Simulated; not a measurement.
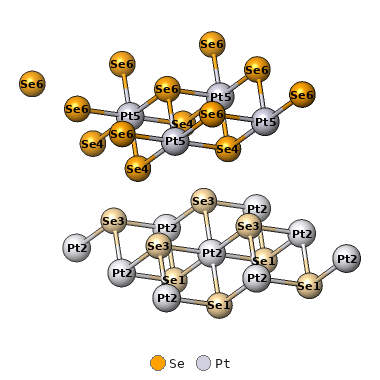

Two computed energy maps of cells of PtSe₂. The picture above is the structure of the first map (first grid point; the lower layer is drawn fainter).

Map 1

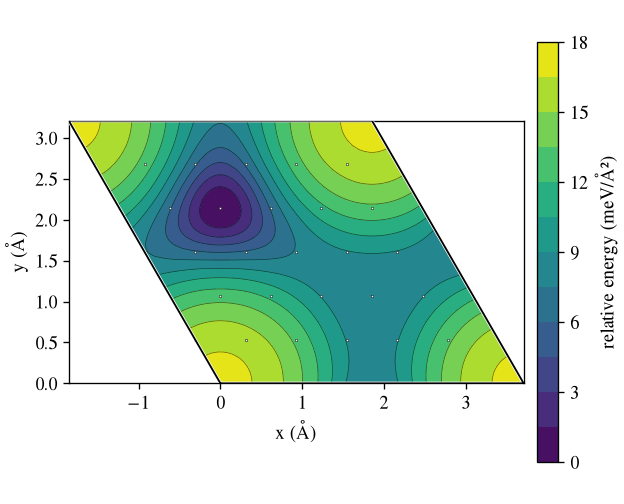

A bilayer of two PtSe₂ sheets (1T type) (6 atoms in the cell). 
- The upper layer of a bilayer is slid over the lower one; relaxed at each slide: the heights of all atoms; the origin of the map has Se4 above Se3.
- Places are given modulo a cell vector. The map is drawn in real space over the plane of the slide.
- Grid: 6 × 6 points; 10 points were computed and 26 follow by symmetry.
- All energies are given in meV/Å² relative to the lowest grid point.
- Method: DFT PBE+D3(BJ), scalar-relativistic, plane waves, PAW. Settings: cutoff 420 eV, k-mesh 9×9×1, gaussian smearing 0.05 eV, no spin polarisation.

The picture shows filled contours, dots at the grid points, the outline of one cell of the plane. Between grid points the surface is interpolated.

Map 2

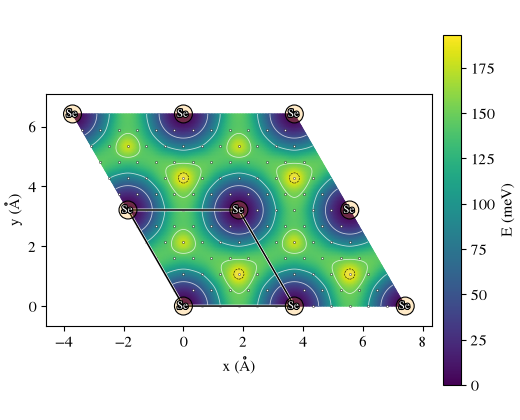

F on a two-dimensional sheet of PtSe₂ (1T type) (3 atoms of substrate and one adsorbate in a 1 × 1 cell). F is moved over the surface cell at a fixed height above a rigid substrate; the origin of the map has the adsorbate above Se3; the height is held at 2.80 Å. Places are given modulo a cell vector. The map is drawn in real space over the plane of the surface. Grid: 6 × 6 points; 10 points were computed and 26 follow by symmetry. All energies are given in meV relative to the lowest grid point. With one adsorbate in each 1 × 1 cell, its nearest image is 3.7 Å away, so neighbouring adsorbates interact. At a fixed height the lowest place need not be the adsorption site. These are results of DFT PBE+D3(BJ), scalar-relativistic, plane waves, PAW, not measurements. Settings: cutoff 420 eV, k-mesh 9×9×1, gaussian smearing 0.05 eV, spin-polarised.

The picture shows a smooth colour map with a few white contour lines, dots at the grid points, labelled circles for the atoms of the top layer and small ones for the second layer, the outline of one cell of the 2 × 2 shown. Between grid points the surface is interpolated.

> What does each map show?

Map 1: The lowest grid point is at (2/6, 4/6) of the cell vectors. There is a further well near (4/6, 2/6) of the cell vectors (7.5 meV/Å² above the lowest at that grid point). The highest grid point, (0/6, 0/6) of the cell vectors, lies 17.0 meV/Å² above the lowest. On the interpolated surface the easiest way out of the lowest well to the well at (4/6, 2/6) of the cell vectors passes a barrier of about 8.1 meV/Å². Facing atoms of the upper layer at the lowest point: Se above Se of a deeper plane, the Pt behind them above Pt; at the highest: Se above Se, the Pt behind them above Se. The relaxed distance between the facing planes is 2.41 Å at the lowest and 3.53 Å at the highest point.
Map 2: The lowest grid point is at the top site over a surface Se atom, (0/6, 0/6) of the cell vectors. It is the only kind of minimum in the scanned range. The highest grid point, a threefold hollow over a second-layer Pt atom, (4/6, 2/6) of the cell vectors, lies 193 meV above the lowest. On the interpolated surface the easiest way out of the lowest well to its copy in the next cell or period passes a barrier of about 143 meV. At the lowest point the adsorbate has 1 Se at 2.80 Å as nearest neighbours, at the highest 3 Se at 3.52 Å.

PAW datasets: the set soft_1.

Of two timed runs behind this (inputs of 4 to 6 atoms), the shorter needed 14 min of wall time and the longer 24 min, on 1 to 2 threads of Arm Neoverse V1 or Intel Xeon Platinum 8259CL (Skylake/Cascade Lake). Launch command of the longer: `dft run input.yaml --threads 2 --pin off --max-ram 6144MiB --backend cpu --events-out ev --progress --plain --runs-dir out`. The hosts were shared, and the program was a development build.
